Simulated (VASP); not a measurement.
## Single-point calculation at one volume of an equation of state of CoSi$_{2}$ (part 1 of 2)

System: CoSi$_{2}$ (Fm-3m, 3 atoms in the cell).
Method: Kohn-Sham DFT of a periodic cell, PBEsol, VASP PAW PBE potentials, recommended, spin-polarised (VASP 6.6.1).

The structure derives from an entry of the Crystallography Open Database.

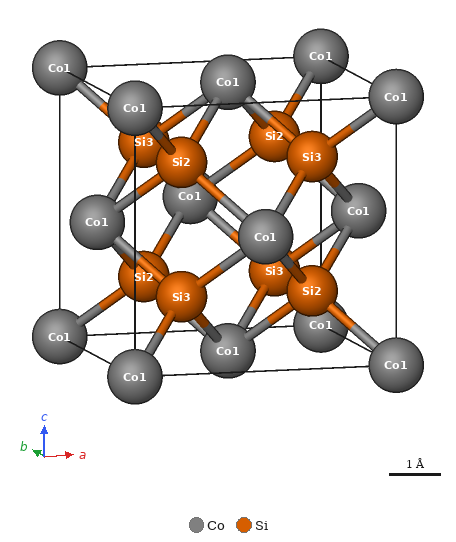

**Figure 1.** The input geometry (ball-and-stick view of the cell 4 times as large as that of the calculation, set on its symmetry axes, seen slightly off an axis; atoms are numbered from 1 in the order of the input). An atom can appear more than once, as a periodic image.

### INCAR
```
SYSTEM = CoSi2
PREC = Accurate
ENCUT = 520
EDIFF = 1E-7
ISMEAR = -1
SIGMA = 0.05
LREAL = .False.
LASPH = .True.
NELM = 100
ALGO = Fast
ISIF = 2
LWAVE = .False.
LCHARG = .False.
ISPIN = 2
MAGMOM = 2 0 0
LORBIT = 11
LMAXMIX = 4
GGA = PS
```

### KPOINTS
```
regular mesh
0
Gamma
  8 8 8
  0 0 0
```

### POSCAR
```
CoSi2                                   
1.0
    0.0000000000      2.6739664936      2.6739664936
    2.6739664936      0.0000000000      2.6739664936
    2.6739664936      2.6739664936     -0.0000000000
  Co              Si            
     1     2
Direct
     0.0000000000000000    0.0000000000000000    0.0000000000000000
     0.7500000000000000    0.7500000000000000    0.7500000000000000
     0.2500000000000000    0.2500000000000000    0.2500000000000000
```

Run as:
```bash
cat potpaw_PBE.64/Co/POTCAR potpaw_PBE.64/Si/POTCAR > POTCAR
mpirun -np 1 vasp_std > vasp.out
```

### OSZICAR
```
N       E                     dE             d eps       ncg     rms          rms(c)
DAV:   1     0.668095112261E+02    0.66810E+02   -0.70885E+03  1508   0.124E+03
DAV:   2    -0.183529966702E+02   -0.85163E+02   -0.78917E+02  1538   0.241E+02
DAV:   3    -0.221826220678E+02   -0.38296E+01   -0.37315E+01  1962   0.585E+01
DAV:   4    -0.222644805824E+02   -0.81859E-01   -0.81641E-01  1771   0.797E+00
DAV:   5    -0.222671148053E+02   -0.26342E-02   -0.26334E-02  2023   0.152E+00    0.170E+01
RMM:   6    -0.268392203022E+02   -0.45721E+01   -0.38457E+01  1730   0.848E+01    0.205E+01
RMM:   7    -0.210039089072E+02    0.58353E+01   -0.12966E+01  1510   0.517E+01    0.345E+00
RMM:   8    -0.210023754032E+02    0.15335E-02   -0.35085E-01  1625   0.465E+00    0.187E+00
RMM:   9    -0.209777651453E+02    0.24610E-01   -0.10404E-01  1665   0.284E+00    0.134E+00
RMM:  10    -0.209775712296E+02    0.19392E-03   -0.21855E-02  1839   0.100E+00    0.413E-01
RMM:  11    -0.209767498525E+02    0.82138E-03   -0.49638E-03  1779   0.717E-01    0.249E-01
RMM:  12    -0.209768441312E+02   -0.94279E-04   -0.16049E-03  1762   0.531E-01    0.129E-01
RMM:  13    -0.209768906186E+02   -0.46487E-04   -0.70768E-04  2057   0.214E-01    0.389E-02
RMM:  14    -0.209768913017E+02   -0.68308E-06   -0.10463E-04  1988   0.909E-02    0.228E-02
RMM:  15    -0.209768932839E+02   -0.19822E-05   -0.23754E-05  2071   0.378E-02    0.104E-02
RMM:  16    -0.209768936084E+02   -0.32451E-06   -0.37295E-06  1970   0.153E-02    0.388E-03
RMM:  17    -0.209768937420E+02   -0.13362E-06   -0.73082E-07  1614   0.673E-03    0.203E-03
RMM:  18    -0.209768937948E+02   -0.52757E-07   -0.10940E-07  1064   0.338E-03
   1 F= -.20976894E+02 E0= -.20972726E+02  d E =-.833473E-02  mag=     0.0000
```

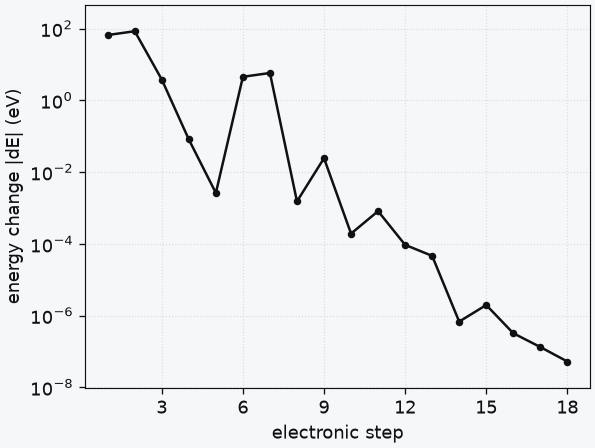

**Figure 2.** Convergence of the self-consistent field: energy change |dE| against the electronic step. It takes 18 electronic steps. The density is held fixed in the first few steps, and dE rises again when its update begins.

### Parts of OUTCAR
```
SYSTEM = CoSi2
   PREC = Accurate
   ENCUT = 520
   EDIFF = 1E-7
   ISMEAR = -1
   LREAL = .False.
   LASPH = .True.
   NELM = 100
   ISIF = 2
   ISPIN = 2
   LORBIT = 11
   GGA = PS

 ion  position               nearest neighbor table
   1  0.000  0.000  0.000-   2 2.32   2 2.32   2 2.32   2 2.32   3 2.32   3 2.32   3 2.32   3 2.32

   2  0.750  0.750  0.750-   1 2.32   1 2.32   1 2.32   1 2.32   3 2.67   3 2.67   3 2.67   3 2.67
                             3 2.67   3 2.67
   3  0.250  0.250  0.250-   1 2.32   1 2.32   1 2.32   1 2.32   2 2.67   2 2.67   2 2.67   2 2.67
                             2 2.67   2 2.67

  LATTYP: Found a face centered cubic cell.
 ALAT       =     5.3479329872

  Lattice vectors:

 A1 = (   0.0000000000,   2.6739664936,   2.6739664936)
 A2 = (   2.6739664936,   0.0000000000,   2.6739664936)
 A3 = (   2.6739664936,   2.6739664936,   0.0000000000)

Analysis of symmetry for initial positions (statically):
=====================================================================
 Subroutine PRICEL returns:
 Original cell was already a primitive cell.

 Routine SETGRP: Setting up the symmetry group for a
 face centered cubic supercell.

 Subroutine GETGRP returns: Found 48 space group operations
 (whereof 48 operations were pure point group operations)
 out of a pool of 48 trial point group operations.

The static configuration has the point symmetry O_h .

Analysis of symmetry for dynamics (positions and initial velocities):
=====================================================================
 Subroutine PRICEL returns:
 Original cell was already a primitive cell.

 Routine SETGRP: Setting up the symmetry group for a
 face centered cubic supercell.

 Subroutine GETGRP returns: Found 48 space group operations
 (whereof 48 operations were pure point group operations)
 out of a pool of 48 trial point group operations.

The dynamic configuration has the point symmetry O_h .

Analysis of structural, dynamic, and magnetic symmetry:
=====================================================================
 Subroutine PRICEL returns:
 Original cell was already a primitive cell.

 Routine SETGRP: Setting up the symmetry group for a
 face centered cubic supercell.

 Subroutine GETGRP returns: Found 48 space group operations
 (whereof 48 operations were pure point group operations)
 out of a pool of 48 trial point group operations.

The overall configuration has the point symmetry O_h .

 Subroutine INISYM returns: Found 48 space group operations
 (whereof 48 operations are pure point group operations),
 and found     1 'primitive' translations

----------------------------------------------------------------------------------------

                                     Primitive cell

  volume of cell :      38.2382

  direct lattice vectors                    reciprocal lattice vectors
     0.000000000  2.673966494  2.673966494    -0.186988132  0.186988132  0.186988132
     2.673966494  0.000000000  2.673966494     0.186988132 -0.186988132  0.186988132
     2.673966494  2.673966494  0.000000000     0.186988132  0.186988132 -0.186988132

  length of vectors
     3.781559681  3.781559681  3.781559681     0.323872945  0.323872945  0.323872945

  position of ions in fractional coordinates (direct lattice)
     0.000000000  0.000000000  0.000000000
     0.750000000  0.750000000  0.750000000
     0.250000000  0.250000000  0.250000000

  ion indices of the primitive-cell ions
   primitive index   ion index
                 1           1
                 2           2
                 3           3

----------------------------------------------------------------------------------------

 KPOINTS: regular mesh

Automatic generation of k-mesh.
 Grid dimensions read from file:
 generate k-points for:    8    8    8

 Generating k-lattice:

  Cartesian coordinates                     Fractional coordinates (reciprocal lattice)
    -0.023373517  0.023373517  0.023373517     0.125000000  0.000000000  0.000000000
     0.023373517 -0.023373517  0.023373517     0.000000000  0.125000000  0.000000000
     0.023373517  0.023373517 -0.023373517     0.000000000  0.000000000  0.125000000

  Length of vectors
     0.040484118  0.040484118  0.040484118

  Shift w.r.t. Gamma in fractional coordinates (k-lattice)
     0.000000000  0.000000000  0.000000000

 Subroutine IBZKPT returns following result:
 ===========================================

 Found     29 irreducible k-points:

 Following reciprocal coordinates:
            Coordinates               Weight
  0.000000  0.000000  0.000000      1.000000
  0.125000  0.000000  0.000000      8.000000
  0.250000  0.000000  0.000000      8.000000
  0.375000  0.000000  0.000000      8.000000
  0.500000  0.000000  0.000000      4.000000
  0.125000  0.125000  0.000000      6.000000
  0.250000  0.125000  0.000000     24.000000
  0.375000  0.125000  0.000000     24.000000
  0.500000  0.125000  0.000000     24.000000
 -0.375000  0.125000  0.000000     24.000000
 -0.250000  0.125000  0.000000     24.000000
 -0.125000  0.125000  0.000000     12.000000
  0.250000  0.250000  0.000000      6.000000
  0.375000  0.250000  0.000000     24.000000
  0.500000  0.250000  0.000000     24.000000
 -0.375000  0.250000  0.000000     24.000000
 -0.250000  0.250000  0.000000     12.000000
  0.375000  0.375000  0.000000      6.000000
  0.500000  0.375000  0.000000     24.000000
 -0.375000  0.375000  0.000000     12.000000
  0.500000  0.500000  0.000000      3.000000
  0.375000  0.250000  0.125000     24.000000
  0.500000  0.250000  0.125000     48.000000
 -0.375000  0.250000  0.125000     24.000000
 [... further k-points ...]
   k-points           NKPTS =     29   k-points in BZ     NKDIM =     29   number of bands    NBANDS=     13
   number of dos      NEDOS =    301   number of ions     NIONS =      3
   total plane-waves  NPLWV =  21952
   dimension x,y,z NGX =    28 NGY =   28 NGZ =   28
   dimension x,y,z NGXF=    56 NGYF=   56 NGZF=   56
   ions per type =               1   2
   NGX,Y,Z   is equivalent  to a cutoff of  12.31, 12.31, 12.31 a.u.
   NGXF,Y,Z  is equivalent  to a cutoff of  24.62, 24.62, 24.62 a.u.
 SYSTEM =  CoSi2
   PREC   = accura    normal or accurate (medium, high low for compatibility)
   ISTART =      0    job   : 0-new  1-cont  2-samecut
   ICHARG =      2    charge: 1-file 2-atom 10-const
   ISPIN  =      2    spin polarized calculation?
   LNONCOLLINEAR =      F non collinear calculations
   LSORBIT =      F    spin-orbit coupling
   LASPH  =      T    aspherical Exc in radial PAW
   ENCUT  =  520.0 eV  38.22 Ry    6.18 a.u.   7.03  7.03  7.03*2*pi/ulx,y,z
   NELM   =    100;   NELMIN=  2; NELMDL= -5     # of ELM steps
   EDIFF  = 0.1E-06   stopping-criterion for ELM
   LREAL  =      F    real-space projection
   EDIFFG = 0.1E-05   stopping-criterion for IOM
   NSW    =      0    number of steps for IOM
   IBRION =     -1    ionic relax: 0-MD 1-quasi-New 2-CG
   NFREE  =      0    steps in history (QN), initial steepest desc. (CG)
   ISIF   =      2    stress and relaxation
   ISYM   =      2    0-nonsym 1-usesym 2-fastsym
   POTIM  = 0.5000    time-step for ionic-motion
   TEBEG  =    0.0;   TEEND  =   0.0 temperature during run
   PSTRESS=    0.0 pullay stress
   NELECT =      17.0000    total number of electrons
   NUPDOWN=      -1.0000    fix difference up-down
   EMIN   =  10.00;   EMAX   =-10.00  energy-range for DOS
   EFERMI =   0.00;   METHOD = LEGACY
   ISMEAR =    -1;   SIGMA  =   0.05  broadening in eV -4-tet -1-fermi 0-gaus
   EFERMI_NEDOS =   21; number of points for ismear=-14 and -15
   IALGO  =     68    algorithm
   IMIX   =      4    mixing-type and parameters
     AMIX     =   0.40;   BMIX     =  1.00
     AMIX_MAG =   1.60;   BMIX_MAG =  1.00
  volume/ion in A,a.u.               =      12.75        86.01
  Fermi-wavevector in a.u.,A,eV,Ry     =   1.249468  2.361152 21.241015  1.561171
  Thomas-Fermi vector in A             =   2.383507
   LORBIT       =     11    0 simple, 1 ext, 2 COOP (PROOUT), +10 PAW based schemes
   GGA     = PS    functional components
   LHFCALC =     F    Hartree Fock is set to
   AEXX    =    0.0000 exact exchange contribution
   IVDW    =     0    specifies the selected vdW correction
   LEPSILON=     F    determine dielectric tensor
   LRPA    =     F    only Hartree local field effects (RPA)
 spin polarized calculation
 RMM-DIIS sequential band-by-band and
  energy-cutoff  :      520.00
  volume of cell :       38.24
 maximum number of plane-waves:      1056
   NGX = 13   NGY = 13   NGZ = 13

 number of electron      16.9999997 magnetization      -0.0003714
```
